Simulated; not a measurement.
## Run report: B8N7 (charge +3), single-point calculation

- system: B8N7 (defect cell, 15 atoms in the cell, total charge +3)
- method: DFT PBE, scalar-relativistic, plane waves, PAW, PAW set soft_1, no spin polarisation

The structure derives from a Materials Project entry. Figures and captions count atoms from 1; the log counts them from 0 in places.

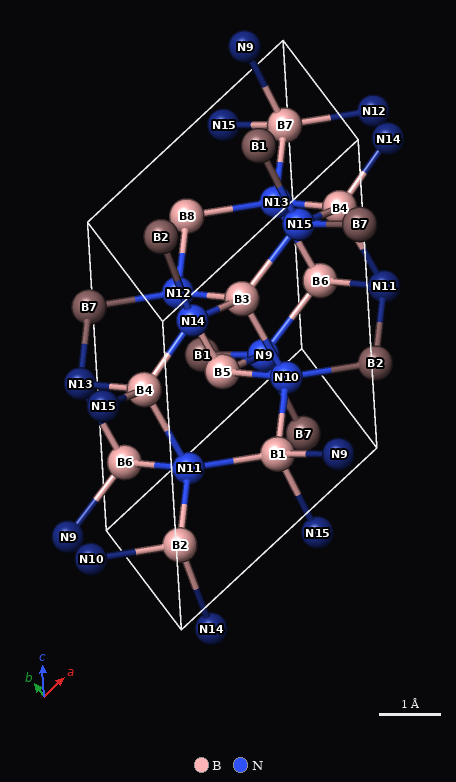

The input geometry (ball-and-stick view of the cell of the calculation, seen slightly off an axis; neighbours outside the cell are drawn fainter; atoms are numbered from 1 in the order of the input).

### The input
```yaml
crystal:
  lattice:
    - [0.0, 0.0, -5.0982823342]
    - [4.4227374162, 0.0, -2.5491411671]
    - [0.0, -4.4227374162, -2.5491411671]
  atoms:
    - { symbol: B, position: [0.5757144903, 0.1742855097, 0.1742855097] }
    - { symbol: B, position: [0.0757144903, 0.1742855097, 0.1742855097] }
    - { symbol: B, position: [0.5, 0.3257144903, 0.6742855097] }
    - { symbol: B, position: [0.0, 0.3257144903, 0.6742855097] }
    - { symbol: B, position: [0.5, 0.6742855097, 0.3257144903] }
    - { symbol: B, position: [0.0, 0.6742855097, 0.3257144903] }
    - { symbol: B, position: [0.9242855097, 0.8257144903, 0.8257144903] }
    - { symbol: B, position: [0.4242855097, 0.8257144903, 0.8257144903] }
    - { symbol: "N", position: [0.75, 0.8126165678, 0.1873834322] }
    - { symbol: "N", position: [0.6873834322, 0.3126165678, 0.3126165678] }
    - { symbol: "N", position: [0.1873834322, 0.3126165678, 0.3126165678] }
    - { symbol: "N", position: [0.3126165678, 0.6873834322, 0.6873834322] }
    - { symbol: "N", position: [0.8126165678, 0.6873834322, 0.6873834322] }
    - { symbol: "N", position: [0.2300150135, 0.2542142767, 0.7857556963] }
    - { symbol: "N", position: [0.75, 0.1873834322, 0.8126165678] }
total_charge: 3
basis:
  ecutwfc: 420
kpoints:
  mp_grid: { grid: [6, 6, 6] }
hamiltonian:
  xc: pbe
  pseudopotentials: { kind: paw, paw: { folder: soft_1 } }
scf:
  occupations: { method: gaussian, width: 0.05 }
output:
  forces: true
  stress: true
  eigenvalues: true
  write_density: true
  write_potential: true
  elf: true
  volumetric_format: npy
```

Machine: 4 threads of AMD EPYC (Zen 3), 32 GiB of memory available, shared host.

Run as:
```bash
dft run input.yaml --threads 4 --pin off --max-ram 8192MiB --backend cpu --events-out ev --progress --plain --runs-dir out
```

### What the program printed
```
Engine: dft, x86_64-unknown-linux-gnu
Pseudopotentials: kind: paw
Pseudopotential: B, paw, valence charge 3, recommended cutoff 420 eV (normal), [file]
Pseudopotential: N, paw, valence charge 5, recommended cutoff 420 eV (normal), [file]
Functional definition: PBE
  parameter kappa = 0.804
  parameter beta = 0.06672455060314922
  exchange = pbe_x(kappa = kappa, mu = beta*pi^2/3)
  correlation = pbe_c(beta = beta)
Crystal: 15 atoms, lattice volume = 99.725 Å³
Basis set: ecut = 420 eV, 1945 PW (Γ), exchange–correlation on 72×72×72 points (8 copies of the dense FFT grid, shifted against one another)
Bands: 43, of which v1, the nominal top of the filled ones, is band 28 counted from 1 (27 counted from 0)
Symmetry: 2 space group operations
Space group: Cm (ITA 8), of the structure as read, at distance tolerance 4.6e-5 Å
k-points: 68 of 216 (time reversal used)
Non-local potential: B, projectors of the file, l = 0: 2, l = 1: 2, l = 2: 1
Non-local potential: N, projectors of the file, l = 0: 2, l = 1: 2, l = 2: 1
PAW form: soft (Blöchl's): semilocal exchange-correlation on the pseudo side does not see the compensation charge
PAW one-centre angular grid: B, 110 points (default); XC on 64 Gauss nodes
PAW one-centre angular grid: N, 110 points (default); XC on 64 Gauss nodes
Initial density: superposition of atomic densities (chi_scale 0.1, normalization cell, long waves kept (reshape's long-wave potential 0.09 eV rms))
Initial wavefunctions: pseudopotential atomic-orbital guess
Functional: x = pbe(κ = 0.804, μ = 0.2195149727645171), c = pbe(β = 0.06672455060314922)
SCF iter   1: F=—  HF=-3988.264157 eV  |F-HF|=—  |Δ(HF+E_count)|=         —  Δρ=2.07e-1  dr2=5.25e1  ethr=3.10e-3  ⟨swp⟩=6.0  Hψ=12019  notcnv=0  defer=346
preconditioner: auto → Resta (q_TF=auto, 2.478 Å⁻¹)  ε∞=3.8  [insulator: Δε(μ)=0.456 eV  Ē_g=16.673 eV  σ=0.050 eV  W_gap=1.00  n_scr=18 (ndim 8)  ℏωp=27.8 eV  f_vac=0.000  D(μ)=0.00/eV (n_scr^D=0)  ε∞_Penn≈3.8]
SCF iter   2: F=—  HF=-3974.870706 eV  |F-HF|=—  |Δ(HF+E_count)|=    1.34e1  Δρ=7.55e-2  dr2=3.97e0  ethr=3.10e-3  ⟨swp⟩=3.6  Hψ=6579  notcnv=0  defer=745
preconditioner: auto → Kerker (q_TF=auto, 2.478 Å⁻¹)  [metal: Δε(μ)=0.015 eV  Ē_g=15.227 eV  σ=0.050 eV  W_gap=0.16  n_scr=18 (ndim 8)  ℏωp=27.8 eV  f_vac=0.000  D(μ)=1.70/eV (n_scr^D=12)]
SCF iter   3: F=—  HF=-3974.235511 eV  |F-HF|=—  |Δ(HF+E_count)|=   6.35e-1  Δρ=4.12e-2  dr2=1.37e0  ethr=3.10e-3  ⟨swp⟩=2.6  Hψ=3941  notcnv=0  defer=727
SCF iter   4: F=—  HF=-3973.985524 eV  |F-HF|=—  |Δ(HF+E_count)|=   2.50e-1  Δρ=1.60e-2  dr2=2.33e-1  ethr=2.45e-3  ⟨swp⟩=2.1  Hψ=2770  notcnv=0  defer=716
SCF iter   5: F=—  HF=-3973.958123 eV  |F-HF|=—  |Δ(HF+E_count)|=   2.74e-2  Δρ=3.43e-3  dr2=1.25e-2  ethr=4.17e-4  ⟨swp⟩=3.1  Hψ=4634  notcnv=0  defer=710
SCF iter   6: F=—  HF=-3973.959361 eV  |F-HF|=—  |Δ(HF+E_count)|=   1.24e-3  Δρ=8.09e-4  dr2=6.09e-4  ethr=2.23e-5  ⟨swp⟩=2.6  Hψ=4510  notcnv=0  defer=707
SCF iter   7: F=—  HF=-3973.959335 eV  |F-HF|=—  |Δ(HF+E_count)|=   2.59e-5  Δρ=1.30e-4  dr2=2.39e-5  ethr=1.09e-6  ⟨swp⟩=2.6  Hψ=3865  notcnv=0  defer=707
SCF iter   8: F=—  HF=-3973.959368 eV  |F-HF|=—  |Δ(HF+E_count)|=   3.27e-5  Δρ=3.99e-5  dr2=2.21e-6  ethr=4.26e-8  ⟨swp⟩=2.0  Hψ=4220  notcnv=0  defer=707
SCF iter   9: F=—  HF=-3973.959369 eV  |F-HF|=—  |Δ(HF+E_count)|=   6.38e-7  Δρ=1.14e-5  dr2=1.63e-7  ethr=3.94e-9  ⟨swp⟩=2.0  Hψ=3677  notcnv=0  defer=707
SCF iter  10: F=-3973.959369 eV  HF=-3973.959369 eV  |F-HF|=1.62e-9  |Δ(HF+E_count)|=   4.97e-8  Δρ=2.57e-6  dr2=7.25e-9  ethr=1.79e-10  ⟨swp⟩=17.6  Hψ=23703  notcnv=0
SCF 1 converged in 10 iterations: F = -3973.959369 eV  dr2 = 7.25e-9
  greatest PAW one-centre occupation: 0.812 electrons in one spin orbital (limit 2), on the N atom at site 13 (counted from 0), in its partial waves of l = 0
```

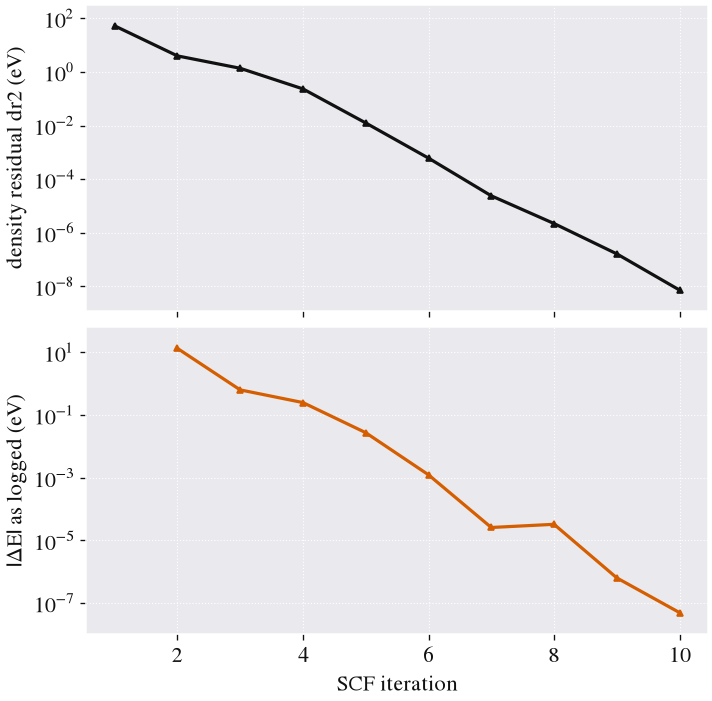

Convergence of the self-consistent field: density residual dr2 and size of the energy change against the SCF iteration. The residual falls at every step.

```
SCF converged after 10 iterations
Free energy (F): -3973.959369 eV
Harris-Foulkes:  -3973.959369 eV  (|F-HF|=1.62e-9)
Internal energy: -3973.956383 eV  (E = F + TS)
E sigma→0 (E₀):  -3973.957876 eV
Entropy (-TS):   -0.002985 eV (-0.199 meV/atom)
Fermi energy:    8.391803 eV
--- Per-component energies (eV) ---
  E_band       = 84.741492
  E_kinetic    = 1240.432391
  E_local      = -1460.093882  (includes V_loc(G=0)·N_el)
  E_nonlocal   = 301.345657
  E_hartree    = 475.726687
  E_xc         = -641.955215
  E_vxc        = -788.703856  (∫ρ·V_xc dr)
  E_paw        = -1518.748765  (= ΣΔE_a)
  E_vpaw       = -159.697885  (= ΣTr[D̂ρ^β])
  E_aug_tail   = 0.006485  (compensation charges beyond the density's cutoff)
  E_ewald      = -2370.669741
  E_smearing   = -0.002985  (= −TS)
  E_closure    = -0.000000  (closes the sum)
  E_deformation_potential = 55.776495  (in the stress; not in F)
  Σ components = -3973.959369   (vs F -3973.959369, Δ=0.00e0)
--- Forces (eV/Å), atoms counted from 1 ---
  atom   1  B     -0.41439814    -0.51034423     0.00000000
  atom   2  B      3.69122545     1.06534251     0.00000000
  atom   3  B      0.41869921     0.79773327    -2.83812391
  atom   4  B      0.41869921     0.79773327     2.83812391
  atom   5  B     -1.28352774    -1.09673116    -3.33286905
  atom   6  B     -1.28352774    -1.09673116     3.33286905
  atom   7  B     -0.10524939    -0.48661373     0.00000000
  atom   8  B     -0.35030166     2.88704746     0.00000000
  atom   9  N      0.25447064     0.18571292     0.00000000
  atom  10  N     -0.62260074     1.66306178     0.00364850
  atom  11  N     -0.62260074     1.66306178    -0.00364850
  atom  12  N      2.60269936    -0.52987836    -0.40057655
  atom  13  N      2.60269936    -0.52987836     0.40057655
  atom  14  N     -5.83413149    -5.54068633     0.00000000
  atom  15  N      0.52782256     0.73114450     0.00000000
  max |Σ_I F_I| component: 2.58e-5 eV/Å
--- Stress (GPa, compression-positive) ---
       16.212944       0.923971       0.000000
        0.923967      14.646364       0.000000
        0.000000       0.000000      24.843922
  P = ⅓ Tr σ = 18.5677 GPa (185.677 kbar)
--- Band table (eV; the first three rows and the last of 68) ---
  k-point 0: bands = ["-10.1144", "-6.7117", "-6.6446", "-6.5107", "-5.9616", "-5.3949", "-5.2631", "-0.4142", "-0.4099", "-0.2495", "0.6232", "1.0782", "1.1451", "2.5763", "3.1544", "4.1834", "4.4016", "4.7058", "4.9103", "5.9230", "6.4183", "6.4571", "7.1012", "7.1763", "7.3490", "7.8919", "8.3225", "8.4568", "9.6619", "12.8835", "15.0502", "15.1329", "15.7879", "16.2129", "16.8457", "17.1056", "17.1622", "17.7972", "17.8432", "18.2421", "18.3247", "18.7602", "18.9462"]
  k-point 1: bands = ["-9.9900", "-7.1109", "-6.6872", "-6.5494", "-5.9133", "-5.2946", "-5.2551", "-0.4243", "-0.2433", "-0.0486", "0.8774", "1.2927", "1.3847", "2.2422", "3.0490", "3.9959", "4.3124", "4.7768", "5.3930", "5.9213", "6.3083", "6.3170", "6.9380", "7.1748", "7.1973", "7.8229", "7.9140", "8.4862", "9.3041", "12.7159", "14.6892", "14.9692", "15.8173", "16.4851", "17.1474", "17.2637", "17.3259", "17.7490", "18.2112", "18.3765", "18.6504", "18.7156", "19.0749"]
  k-point 2: bands = ["-9.6461", "-7.9047", "-6.7660", "-6.4585", "-5.8991", "-5.2768", "-5.2463", "-0.2087", "0.1620", "0.2125", "1.1655", "1.5126", "1.7234", "2.3582", "3.2591", "3.3222", "4.3883", "4.9538", "5.3589", "5.4946", "6.0697", "6.2689", "6.7138", "6.9709", "7.2574", "7.5381", "7.7122", "8.1139", "9.0285", "12.1277", "14.0869", "14.7065", "15.8037", "16.7654", "17.5320", "17.8217", "17.8642", "17.9446", "18.5613", "18.8200", "19.1311", "19.1506", "19.3505"]
  k-point 67: bands = ["-8.7288", "-8.4383", "-7.6856", "-6.8797", "-5.6604", "-5.3366", "-5.1389", "0.5965", "0.7076", "1.1513", "1.1829", "1.9696", "2.0737", "2.8912", "3.4290", "3.5907", "4.0037", "4.1577", "4.3819", "5.1215", "5.6588", "5.8396", "6.0470", "6.5395", "7.3060", "7.3162", "7.7377", "8.0025", "8.8773", "12.2452", "12.5374", "13.8646", "16.2076", "17.2785", "17.9297", "18.0703", "18.3529", "18.7165", "18.8350", "19.2493", "19.3517", "19.6916", "20.1459"]
```

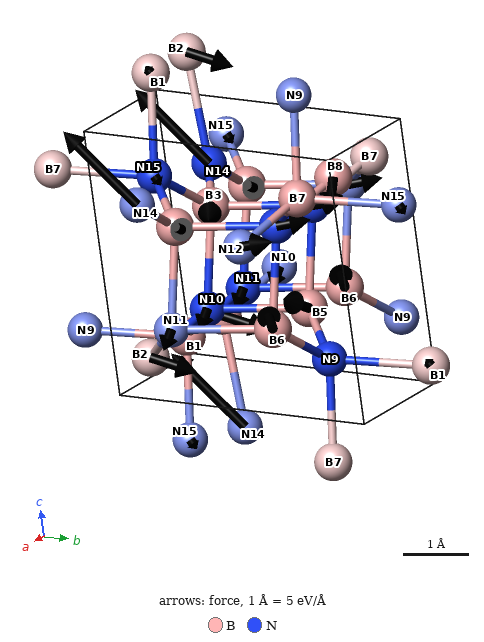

Forces on the atoms as black arrows (ball-and-stick view of the cell of the calculation, seen slightly off an axis; neighbours outside the cell are drawn fainter; atoms are numbered from 1 in the order of the input); the smallest are left out. The largest act on N14 (8.05 eV/Å); B2 (3.84 eV/Å); B5, B6 (3.74 eV/Å); B3, B4 (2.98 eV/Å), among others. The geometry is not a stationary point of this energy.

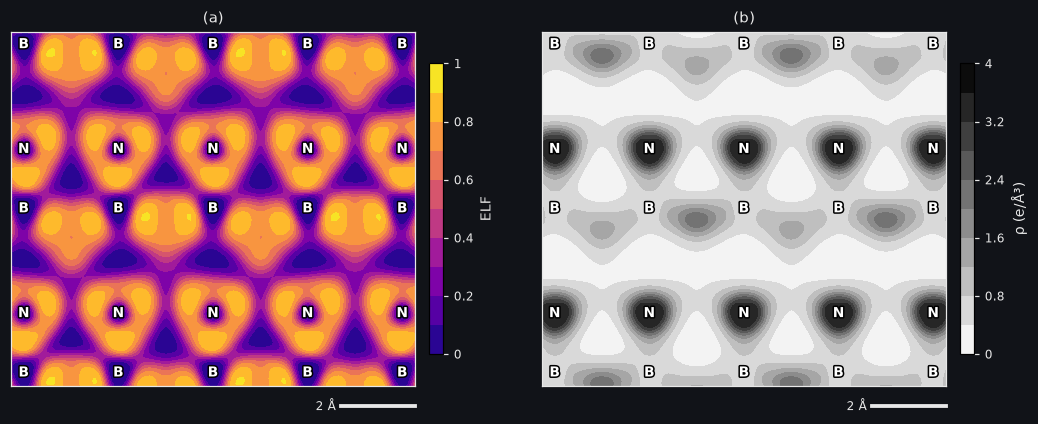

(a) electron localisation function; (b) valence charge density (pseudo) on the (001) plane of the calculation cell. B–N (1.60 Å): ρ at the midpoint is about 1.2 e/Å³; the ELF peaks at about 0.90 between the atoms, which marks a shared but strongly polarised pair. Away from the nuclei the density in this plane falls to 0.1 e/Å³ at its lowest. Core electrons are frozen (PAW), so the fields are smoothed inside the atomic spheres.

### Summary

| quantity | value |
| --- | --- |
| outcome | converged |
| electrons treated | 56 |
| free energy | −3973.9594 eV |
| Fermi energy | 8.392 eV |
| gap on the k-point mesh | none (metallic) |
| pressure | 18.57 GPa |
| largest force (length of the vector) | 8.046 eV/Å |
| wall time | 15 s (CPU time 58 s) |
| peak memory | 0.56 GiB |
